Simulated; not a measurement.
**Surface bands of Rh(100), 13 layers**

Aim: the slab bands of Rh(100), 13 layers, with their weight on the outer layers.

Program: an electronic-structure code. Level of theory: plane-wave DFT, PBEsol, built-in PAW, in the first sound run; inputs show where later runs differ. Results are calculated unless marked as measured.

**What experiment says.**

“Anisotropic work function of elemental crystals” (2019, arxiv:1902.07811) quotes from earlier work for Rh (clean (100) face, a compiled value): work function (clean (100) face, a compiled value) 5.3 eV.

## 1. Starting point

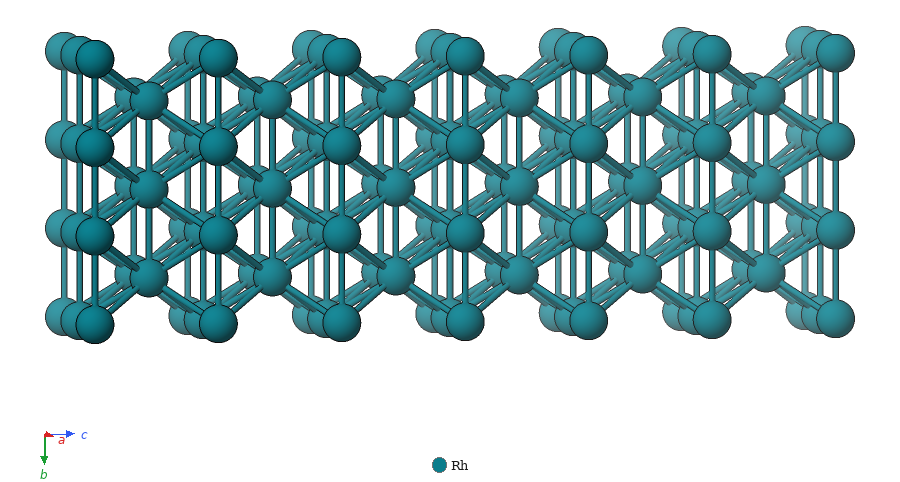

The cell as given, from the side, with the c axis across the page (rhodium blue). 2×3×1 cells are drawn. Some periodic images of atoms are drawn too.

The cell holds 13 atoms: 13 Rh. Its edges and angles: a = 2.687 Å, b = 2.687 Å, c = 40.800 Å, α = 90.0°, β = 90.0°, γ = 90.0°. Vacuum lies along c.

## 2. Relaxing the slab

The structure is relaxed first, because levels and dipoles at a surface follow the positions of the outer atoms.

input.yaml

```yaml
crystal:
  lattice:
    - [2.6870057685, 0.0, 0.0]
    - [0.0, 2.6870057685, 0.0]
    - [0.0, 0.0, 40.8]
  atoms:
    - { symbol: Rh, position: [0.0, 0.0, 0.2205882353] }
    - { symbol: Rh, position: [0.5, 0.5, 0.2671568627] }
    - { symbol: Rh, position: [0.0, 0.0, 0.3137254902] }
    - { symbol: Rh, position: [0.5, 0.5, 0.3602941176] }
    - { symbol: Rh, position: [0.0, 0.0, 0.4068627451] }
    - { symbol: Rh, position: [0.5, 0.5, 0.4534313725] }
    - { symbol: Rh, position: [0.0, 0.0, 0.5] }
    - { symbol: Rh, position: [0.5, 0.5, 0.5465686275] }
    - { symbol: Rh, position: [0.0, 0.0, 0.5931372549] }
    - { symbol: Rh, position: [0.5, 0.5, 0.6397058824] }
    - { symbol: Rh, position: [0.0, 0.0, 0.6862745098] }
    - { symbol: Rh, position: [0.5, 0.5, 0.7328431373] }
    - { symbol: Rh, position: [0.0, 0.0, 0.7794117647] }
kpoints:
  mp_grid: { grid: [14, 14, 1] }
hamiltonian:
  xc: pbesol
scf:
  occupations: { method: fermi_dirac, width: 0.1 }
  convergence: { dr2_threshold: 1.0e-08 }
efield:
  axis: 3
  dipole_correction: true
  ramp_position: 0.97
  ramp_width: 0.06
relax:
  f_tol: 0.01
  max_steps: 60
  constraints: [{ sites: [3, 4, 5, 6, 7, 8, 9] }]
output:
  write_potential: true
  write_density: true
  volumetric_format: npy
```

Command:

```bash
$ dft run input.yaml --threads 4 --pin off --max-ram 12288MiB --backend cpu --events-out ev --progress --plain --runs-dir out
```

Numbers of over 12 decimals in the logs are rounded to 6 here.

What it wrote:

```text
Engine: dft, aarch64-unknown-linux-gnu
Pseudopotentials: kind: paw
Pseudopotential: Rh, paw, valence charge 17, recommended cutoff 420 eV (normal), Rh.paw
Functional definition: PBEsol
  exchange = pbesol_x
  correlation = pbesol_c
Crystal: 13 atoms, lattice volume = 294.576 Å³
Basis set: ecut = 420 eV, 5829 PW (Γ), exchange–correlation on 36×36×576 points (8 copies of the dense FFT grid, shifted against one another)
Bands: 133, of which v1, the nominal top of the filled ones, is band 111 counted from 1 (110 counted from 0)
Symmetry: 8 space group operations
k-points: 36 of 196
Non-local potential: Rh, projectors of the file, l = 0: 3, l = 1: 2, l = 2: 2, l = 3: 1
PAW form: soft (Blöchl's): semilocal exchange-correlation on the pseudo side does not see the compensation charge
PAW frozen core: Rh, regenerated for the run's functional, and the local potential with it (the file was generated under x = pbe(κ = 0.804, μ = 0.219515), c = pbe(β = 0.066725))
PAW one-centre angular grid: Rh, 590 points (default); XC on 64 Gauss nodes
Initial density: superposition of atomic densities (neutral atoms: chi_scale 0, normalization atom), corrected by the library's trained network
Initial wavefunctions: pseudopotential atomic-orbital guess
Functional: x = pbesol(κ = 0.804, μ = 0.123457), c = pbesol(β = 0.046)
SCF iter   1: F=—  HF=-82401.366337 eV  |F-HF|=—  |Δ(HF+E_count)|=         —  Δρ=8.73e-3  dr2=3.99e-1  ethr=1.77e-3  p=0.000 e·Å  D=4.35e-13 V/Å  ΔV_dip=-0.00 eV  dr2_dipole=5.48e-7  V_vac-E_F(+/−)=4.78/4.78 eV  ⟨swp⟩=7.4  Hψ=20261  notcnv=0  defer=71
efield: sawtooth ramp at fractional position 0.9700 (set: `efield.ramp_position`, or a place that a band, a saddle search or an elastic batch's reference lends), width 0.0600; the density the first Hamiltonian is built on has a dipole p = 0.000 e·Å; the dipole correction subtracts the counter field D = 4.35e-13 V/Å, which shifts the + side's vacuum level by -0.00 eV against the − side's; the planar-averaged density in the ramp window peaks in size at 5.5e-6 e/Å³
preconditioner: auto → LDOS  [metal: Δε(μ)=0.011 eV  Ē_g=5.908 eV  σ=0.100 eV  W_gap=0.03  n_scr=92 (ndim 8)  ℏωp=23.4 eV  f_vac=0.368  D(μ)=18.11/eV (n_scr^D=186)  β→1.0]
SCF iter   2: F=—  HF=-82401.375643 eV  |F-HF|=—  |Δ(HF+E_count)|=   9.31e-3  Δρ=9.55e-3  dr2=2.74e-1  ethr=1.80e-4  p=-0.000 e·Å  D=-5.57e-6 V/Å  ΔV_dip=0.00 eV  dr2_dipole=1.26e-6  V_vac-E_F(+/−)=5.16/5.16 eV  ⟨swp⟩=2.9  Hψ=10880  notcnv=0  defer=115
SCF iter   3: F=—  HF=-82401.314678 eV  |F-HF|=—  |Δ(HF+E_count)|=   6.10e-2  Δρ=1.38e-3  dr2=1.14e-2  ethr=1.24e-4  p=-0.000 e·Å  D=-2.75e-6 V/Å  ΔV_dip=0.00 eV  dr2_dipole=3.09e-7  V_vac-E_F(+/−)=5.11/5.11 eV  ⟨swp⟩=2.4  Hψ=8594  notcnv=0  defer=115
SCF iter   4: F=—  HF=-82401.314340 eV  |F-HF|=—  |Δ(HF+E_count)|=   3.38e-4  Δρ=4.60e-4  dr2=1.17e-3  ethr=5.18e-6  p=-0.000 e·Å  D=-2.03e-6 V/Å  ΔV_dip=0.00 eV  dr2_dipole=2.23e-8  V_vac-E_F(+/−)=5.15/5.15 eV  ⟨swp⟩=2.0  Hψ=6824  notcnv=0  defer=115
SCF iter   5: F=—  HF=-82401.314160 eV  |F-HF|=—  |Δ(HF+E_count)|=   1.79e-4  Δρ=1.28e-4  dr2=7.16e-5  ethr=5.31e-7  p=-0.000 e·Å  D=-1.03e-6 V/Å  ΔV_dip=0.00 eV  dr2_dipole=4.54e-9  V_vac-E_F(+/−)=5.16/5.16 eV  ⟨swp⟩=2.2  Hψ=7260  notcnv=0  defer=115
SCF iter   6: F=—  HF=-82401.313755 eV  |F-HF|=—  |Δ(HF+E_count)|=   4.05e-4  Δρ=6.95e-5  dr2=3.72e-5  ethr=3.24e-8  p=-0.000 e·Å  D=-2.02e-7 V/Å  ΔV_dip=0.00 eV  dr2_dipole=1.29e-9  V_vac-E_F(+/−)=5.18/5.18 eV  ⟨swp⟩=2.5  Hψ=8586  notcnv=0  defer=115
SCF iter   7: F=—  HF=-82401.313742 eV  |F-HF|=—  |Δ(HF+E_count)|=   1.31e-5  Δρ=3.25e-5  dr2=2.68e-6  ethr=1.68e-8  p=-0.000 e·Å  D=-6.99e-8 V/Å  ΔV_dip=0.00 eV  dr2_dipole=3.68e-10  V_vac-E_F(+/−)=5.18/5.18 eV  ⟨swp⟩=2.1  Hψ=5924  notcnv=0  defer=115
SCF iter   8: F=—  HF=-82401.314574 eV  |F-HF|=—  |Δ(HF+E_count)|=   8.31e-4  Δρ=6.35e-6  dr2=4.81e-7  ethr=1.21e-9  p=-0.000 e·Å  D=-4.93e-8 V/Å  ΔV_dip=0.00 eV  dr2_dipole=9.35e-12  V_vac-E_F(+/−)=5.18/5.18 eV  ⟨swp⟩=2.2  Hψ=7241  notcnv=0  defer=113
SCF iter   9: F=—  HF=-82401.314574 eV  |F-HF|=—  |Δ(HF+E_count)|=   7.80e-8  Δρ=2.51e-6  dr2=3.29e-8  ethr=2.18e-10  p=-0.000 e·Å  D=-6.94e-9 V/Å  ΔV_dip=0.00 eV  dr2_dipole=9.96e-12  V_vac-E_F(+/−)=5.18/5.18 eV  ⟨swp⟩=2.0  Hψ=6811  notcnv=0  defer=111
SCF iter  10: F=-82401.314574 eV  HF=-82401.314574 eV  |F-HF|=1.08e-8  |Δ(HF+E_count)|=   1.00e-8  Δρ=7.68e-7  dr2=3.13e-9  ethr=4.52e-12  p=-0.000 e·Å  D=-3.56e-9 V/Å  ΔV_dip=0.00 eV  dr2_dipole=3.43e-14  V_vac-E_F(+/−)=5.18/5.18 eV  ⟨swp⟩=10.1  Hψ=34593  notcnv=0
SCF 1 converged in 10 iterations: F = -82401.314574 eV  dr2 = 3.13e-9
  greatest PAW one-centre occupation: 1.000 electrons in one spin orbital (limit 2), on the Rh atom at site 2 (counted from 0), in its partial waves of l = 0
relax step   1: F+E_penalty+E_count = -82401.31457389 eV  Δ(F+E_penalty+E_count) = +0.000e0 eV  max|allowed force component| = 7.836e-1 eV/Å  Δτ_max = 0.0000 Å  (10 SCF iters, accepted)
Initial density: handed on by an earlier stage of this run
Initial wavefunctions: those handed on with the density
SCF iter   1: F=—  HF=-82401.516811 eV  |F-HF|=—  |Δ(HF+E_count)|=         —  Δρ=2.04e-2  dr2=1.21e1  ethr=3.10e-3  p=-0.000 e·Å  D=-3.56e-9 V/Å  ΔV_dip=0.00 eV  dr2_dipole=1.12e-11  V_vac-E_F(+/−)=5.15/5.15 eV  ⟨swp⟩=5.6  Hψ=11982  notcnv=0  defer=81
efield: sawtooth ramp at fractional position 0.9700 (set: `efield.ramp_position`, or a place that a band, a saddle search or an elastic batch's reference lends), width 0.0600; the density the first Hamiltonian is built on has a dipole p = -0.000 e·Å; the dipole correction subtracts the counter field D = -3.56e-9 V/Å, which shifts the + side's vacuum level by +0.00 eV against the − side's; the planar-averaged density in the ramp window peaks in size at 9.4e-6 e/Å³
preconditioner: auto → LDOS  [metal: Δε(μ)=0.009 eV  Ē_g=6.051 eV  σ=0.100 eV  W_gap=0.02  n_scr=92 (ndim 8)  ℏωp=23.4 eV  f_vac=0.377  D(μ)=17.99/eV (n_scr^D=186)  β→1.0]
SCF iter   2: F=—  HF=-82401.420715 eV  |F-HF|=—  |Δ(HF+E_count)|=   9.61e-2  Δρ=9.86e-3  dr2=2.47e-1  ethr=3.10e-3  p=0.000 e·Å  D=4.80e-7 V/Å  ΔV_dip=-0.00 eV  dr2_dipole=2.42e-10  V_vac-E_F(+/−)=5.29/5.29 eV  ⟨swp⟩=2.0  Hψ=5853  notcnv=0  defer=111
SCF iter   3: F=—  HF=-82401.379671 eV  |F-HF|=—  |Δ(HF+E_count)|=   4.10e-2  Δρ=4.01e-3  dr2=4.90e-2  ethr=1.12e-4  p=0.000 e·Å  D=6.50e-7 V/Å  ΔV_dip=-0.00 eV  dr2_dipole=3.19e-10  V_vac-E_F(+/−)=5.12/5.12 eV  ⟨swp⟩=2.8  Hψ=9405  notcnv=0  defer=115
[...]
SCF iter   7: F=—  HF=-82401.401159 eV  |F-HF|=—  |Δ(HF+E_count)|=   8.47e-4  Δρ=1.10e-5  dr2=1.43e-6  ethr=4.06e-9  p=0.000 e·Å  D=3.32e-8 V/Å  ΔV_dip=-0.00 eV  dr2_dipole=1.39e-11  V_vac-E_F(+/−)=5.20/5.20 eV  ⟨swp⟩=2.0  Hψ=6920  notcnv=0  defer=118
SCF iter   8: F=—  HF=-82401.401159 eV  |F-HF|=—  |Δ(HF+E_count)|=   1.59e-7  Δρ=4.02e-6  dr2=7.00e-8  ethr=3.90e-10  p=0.000 e·Å  D=1.48e-8 V/Å  ΔV_dip=-0.00 eV  dr2_dipole=3.53e-13  V_vac-E_F(+/−)=5.20/5.20 eV  ⟨swp⟩=2.0  Hψ=6737  notcnv=0  defer=118
SCF iter   9: F=-82401.401159 eV  HF=-82401.401159 eV  |F-HF|=1.93e-8  |Δ(HF+E_count)|=   1.42e-7  Δρ=1.02e-6  dr2=5.40e-9  ethr=2.73e-12  p=0.000 e·Å  D=7.41e-9 V/Å  ΔV_dip=-0.00 eV  dr2_dipole=7.45e-13  V_vac-E_F(+/−)=5.20/5.20 eV  ⟨swp⟩=10.5  Hψ=36204  notcnv=0
SCF 3 converged in 9 iterations: F = -82401.401159 eV  dr2 = 5.40e-9
relax step   3: F+E_penalty+E_count = -82401.40115903 eV  Δ(F+E_penalty+E_count) = -2.935e-2 eV  max|allowed force component| = 3.026e-2 eV/Å  Δτ_max = 0.0704 Å  (9 SCF iters, accepted)
SCF iter   1: F=—  HF=-82401.400852 eV  |F-HF|=—  |Δ(HF+E_count)|=         —  Δρ=1.80e-4  dr2=4.49e-5  ethr=4.62e-6  p=0.000 e·Å  D=7.41e-9 V/Å  ΔV_dip=-0.00 eV  dr2_dipole=1.40e-12  V_vac-E_F(+/−)=5.20/5.20 eV  ⟨swp⟩=2.1  Hψ=6676  notcnv=0  defer=118
efield: sawtooth ramp at fractional position 0.9700 (set: `efield.ramp_position`, or a place that a band, a saddle search or an elastic batch's reference lends), width 0.0600; the density the first Hamiltonian is built on has a dipole p = 0.000 e·Å; the dipole correction subtracts the counter field D = 7.41e-9 V/Å, which shifts the + side's vacuum level by -0.00 eV against the − side's; the planar-averaged density in the ramp window peaks in size at 1.8e-6 e/Å³
preconditioner: auto → LDOS  [metal: Δε(μ)=0.005 eV  Ē_g=6.001 eV  σ=0.100 eV  W_gap=0.01  n_scr=92 (ndim 8)  ℏωp=23.4 eV  f_vac=0.374  D(μ)=17.93/eV (n_scr^D=178)  β→1.0]
SCF iter   2: F=—  HF=-82401.400421 eV  |F-HF|=—  |Δ(HF+E_count)|=   4.32e-4  Δρ=6.78e-5  dr2=1.79e-5  ethr=2.03e-8  p=0.000 e·Å  D=7.05e-9 V/Å  ΔV_dip=-0.00 eV  dr2_dipole=1.99e-11  V_vac-E_F(+/−)=5.20/5.20 eV  ⟨swp⟩=3.1  Hψ=10538  notcnv=0  defer=118
SCF iter   3: F=—  HF=-82401.401249 eV  |F-HF|=—  |Δ(HF+E_count)|=   8.28e-4  Δρ=2.13e-5  dr2=2.85e-6  ethr=8.08e-9  p=-0.000 e·Å  D=-3.72e-9 V/Å  ΔV_dip=0.00 eV  dr2_dipole=1.65e-11  V_vac-E_F(+/−)=5.20/5.20 eV  ⟨swp⟩=2.4  Hψ=7802  notcnv=0  defer=118
SCF iter   4: F=—  HF=-82401.401248 eV  |F-HF|=—  |Δ(HF+E_count)|=   3.86e-7  Δρ=5.15e-6  dr2=1.38e-7  ethr=1.29e-9  p=-0.000 e·Å  D=-4.41e-9 V/Å  ΔV_dip=0.00 eV  dr2_dipole=1.87e-12  V_vac-E_F(+/−)=5.20/5.20 eV  ⟨swp⟩=2.9  Hψ=8310  notcnv=0  defer=118
SCF iter   5: F=—  HF=-82401.401248 eV  |F-HF|=—  |Δ(HF+E_count)|=   5.28e-9  Δρ=1.35e-6  dr2=3.25e-8  ethr=6.26e-11  p=-0.000 e·Å  D=-3.83e-9 V/Å  ΔV_dip=0.00 eV  dr2_dipole=5.50e-12  V_vac-E_F(+/−)=5.20/5.20 eV  ⟨swp⟩=2.5  Hψ=7994  notcnv=0  defer=118
SCF iter   6: F=-82401.401248 eV  HF=-82401.401248 eV  |F-HF|=4.35e-9  |Δ(HF+E_count)|=   3.68e-9  Δρ=5.75e-7  dr2=6.25e-9  ethr=4.52e-12  p=-0.000 e·Å  D=-4.63e-9 V/Å  ΔV_dip=0.00 eV  dr2_dipole=2.34e-14  V_vac-E_F(+/−)=5.20/5.20 eV  ⟨swp⟩=9.4  Hψ=32386  notcnv=0
SCF 4 converged in 6 iterations: F = -82401.401248 eV  dr2 = 6.25e-9
relax step   4: F+E_penalty+E_count = -82401.40124813 eV  Δ(F+E_penalty+E_count) = -8.910e-5 eV  max|allowed force component| = 4.305e-3 eV/Å  Δτ_max = 0.0023 Å  (6 SCF iters, accepted)
NSCF: frozen V_eff on 36 k-points
the band table was solved once a step of the walk had ended and its energy, with any forces and stress, was formed, with the checks that follow a solve (22244 applications of the Hamiltonian). They found nothing against the state; the energy, forces and stress were not computed again (output.eigenvalues in the input reference)
WARN: The output density's exchange-correlation potential varies sharply where the density is thin. Do not read a vacuum level from v_tot or v_xc, or from such a field of the output density. On a cell that repeats whose density bears no net charge and no dipole along the vacuum's axis use v_es (v_loc + v_h of the components); under efield.dipole_correction with no amplitude use v_es + v_field, which holds any externa [...]
SCF converged after 6 iterations
Free energy (F): -82401.401248 eV
Harris-Foulkes:  -82401.401248 eV  (|F-HF|=4.35e-9)
Internal energy: -82400.801037 eV  (E = F + TS)
E sigma→0 (E₀):  -82401.101143 eV
Entropy (-TS):   -0.600211 eV (-46.170 meV/atom)
Fermi energy:    11.464410 eV
Dipole field:    D = 0.000000 V/Å  (p = 0.000000 e·Å, saw-weighted, corrected)
Work function:   Φ+ = 5.1992 eV   Φ− = 5.1992 eV
Levels:          The Fermi level and band energies are counted from a zero that moves with the ramp; work functions are not
--- Per-component energies (eV) ---
  E_band       = -3504.669079
  E_kinetic    = 7450.686397
  E_local      = -682395.332825  (includes V_loc(G=0)·N_el)
  E_nonlocal   = 4637.104327
  E_hartree    = 336973.023505
  E_xc         = -2864.818800
  E_vxc        = -3609.311405  (∫ρ·V_xc dr)
  E_paw        = -45811.368969  (= ΣΔE_a)
  E_vpaw       = -3533.823873  (= ΣTr[D̂ρ^β])
  E_aug_tail   = 0.010477  (compensation charges beyond the density's cutoff)
  E_efield     = 0.000000  (sawtooth field / dipole correction)
  E_vefield    = 0.000000  (∫n·V_field dr)
  E_ewald      = 299606.304255
  E_core_change = 3.590596  (= ΣΔE_core)
  E_smearing   = -0.600211  (= −TS)
  E_closure    = 0.000000  (closes the sum)
  Σ components = -82401.401248   (vs F -82401.401248, Δ=0.00e0)
--- Forces (eV/Å), atoms counted from 1 ---
  atom   1  Rh     0.00000000     0.00000000     0.00147366
  atom   2  Rh     0.00000000     0.00000000    -0.00430454
  atom   3  Rh     0.00000000     0.00000000     0.00421291
  atom   4  Rh     0.00000000     0.00000000     0.18981493
  atom   5  Rh    -0.00000000     0.00000000     0.02324019
  atom   6  Rh     0.00000000     0.00000000    -0.04086064
  atom   7  Rh     0.00000000     0.00000000     0.00000001
  atom   8  Rh     0.00000000     0.00000000     0.04086056
  atom   9  Rh    -0.00000000     0.00000000    -0.02324032
  atom  10  Rh    -0.00000000     0.00000000    -0.18981576
  atom  11  Rh    -0.00000000     0.00000000    -0.00421271
  atom  12  Rh    -0.00000000     0.00000000     0.00430486
  atom  13  Rh    -0.00000000     0.00000000    -0.00147310
  max |Σ_I F_I| component: 5.29e-8 eV/Å
--- Band table (eV; the first three rows and the last of 36) ---
  k-point 0: bands = [... 107 lower, 10.8742, 11.0622, 11.1310, 11.1310, 11.2736, 11.4861, 11.5910, 11.5910, ... 18 higher]
  k-point 1: bands = [... 107 lower, 10.8682, 10.9008, 10.9412, 11.1628, 11.2124, 11.4076, 11.4494, 11.4863, ... 18 higher]
  k-point 2: bands = [... 107 lower, 10.6499, 10.7182, 10.7399, 10.8565, 11.0246, 11.0553, 11.0558, 11.3613, ... 18 higher]
  k-point 35: bands = [... 107 lower, 12.4548, 12.4707, 12.4713, 12.4724, 12.4734, 12.4735, 12.4737, 12.4803, ... 18 higher]
--- Relaxed structure (4 steps of the walk, 4 accepted, 0 SCFs on fresh bases) ---
  F+E_penalty+E_count = -82401.40124813 eV   max|allowed force component| = 4.305e-3 eV/Å
  atoms:
    - { symbol: Rh, position: [0, 0.0, 0.223605] }
    - { symbol: Rh, position: [0.5, 0.5, 0.267737] }
    - { symbol: Rh, position: [0, 0.0, 0.314057] }
    - { symbol: Rh, position: [0.5, 0.5, 0.360294] }
    - { symbol: Rh, position: [0.0, 0.0, 0.406863] }
    - { symbol: Rh, position: [0.5, 0.5, 0.4534313725] }
    - { symbol: Rh, position: [0.0, 0.0, 0.500000] }
    - { symbol: Rh, position: [0.5, 0.5, 0.546569] }
    - { symbol: Rh, position: [0.0, 0.0, 0.5931372549] }
    - { symbol: Rh, position: [0.5, 0.5, 0.639706] }
    - { symbol: Rh, position: [0, 0.0, 0.685943] }
    - { symbol: Rh, position: [0.5, 0.5, 0.732263] }
    - { symbol: Rh, position: [0, 0.0, 0.776395] }
```

The job ended after 3.8 min (4 threads of Arm Neoverse V1, shared host; peak memory 1.6 GiB; 15 min of CPU time).

Relaxation path:

```csv
step,energy less that of the first step (eV),largest force component (eV/Å)
1,0.0000,0.7836
2,-0.0572,0.4839
3,-0.0866,0.0303
4,-0.0867,0.0043
```

Forces are held to the 8 operations that the run works with; a distortion that breaks them can't arise in this run.

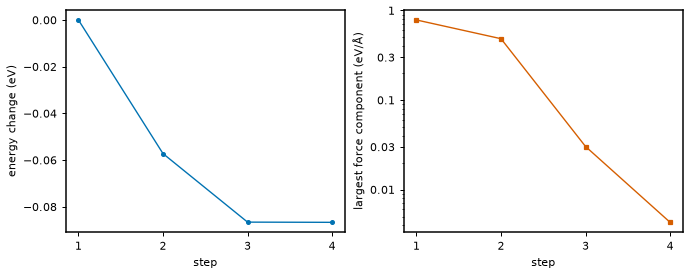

Energy and largest force along the relaxation.

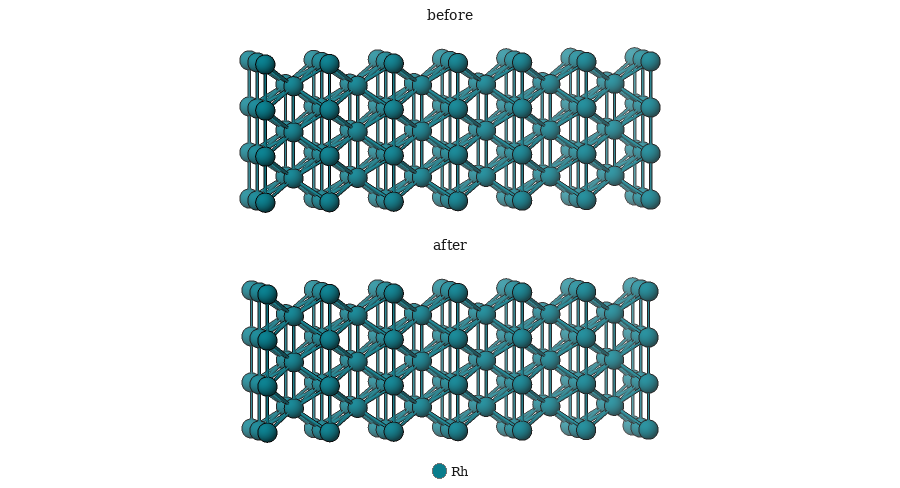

Before and after, at one scale.

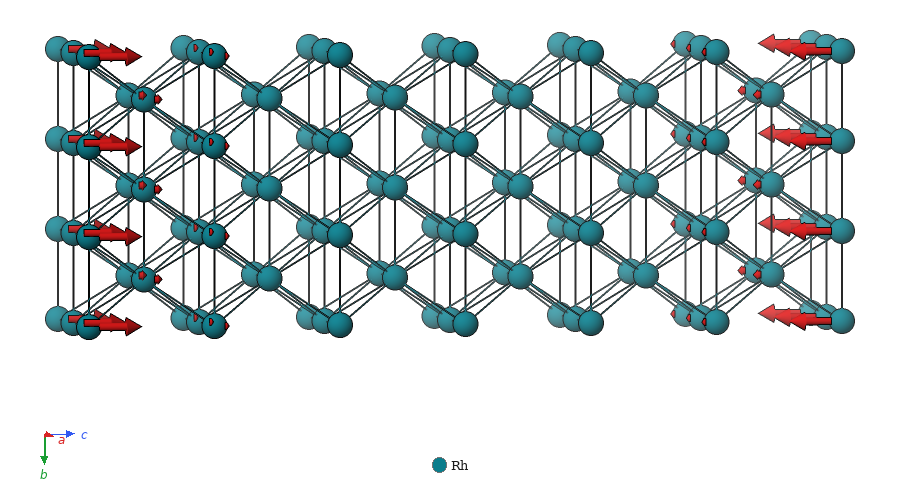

Displacements in the relaxation, exaggerated; the longest in the cell stands for 0.12 Å. 2×3×1 cells are drawn. Some periodic images of atoms are drawn too.

The atoms that moved most (Å):

```csv
atom,dx,dy,dz,length
Rh13,0.000,0.000,-0.123,0.123
Rh1,0.000,0.000,0.123,0.123
Rh12,0.000,0.000,-0.024,0.024
Rh2,0.000,0.000,0.024,0.024
Rh11,0.000,0.000,-0.014,0.014
Rh3,0.000,0.000,0.014,0.014
```

Numbers from this step:

```
energy at zero smearing   : -82401.1011 eV
work function, upper face : 5.199 eV
```

The relaxation took 4 steps and lowered the energy by 0.087 eV; the largest force on the free atoms ends at 0.0043 eV/Å.

The work function of the upper face is 5.20 eV.

[end of part 1 of 3]

[Logs are printed without paths, hosts, clocks, repeated set-up lines and the standing remarks that a program may print on its own settings, such as how far it seeks lower states.]

[Hosts, paths, dates, database ids (printed as entryN), source tags and the programs' standing remarks are cut or masked in the printed files.]

[Maps of the electrostatic potential energy from the program leave out the sawtooth potential of an applied field or a dipole correction, so their vacuum need not be flat; planar profiles and work functions include it.]
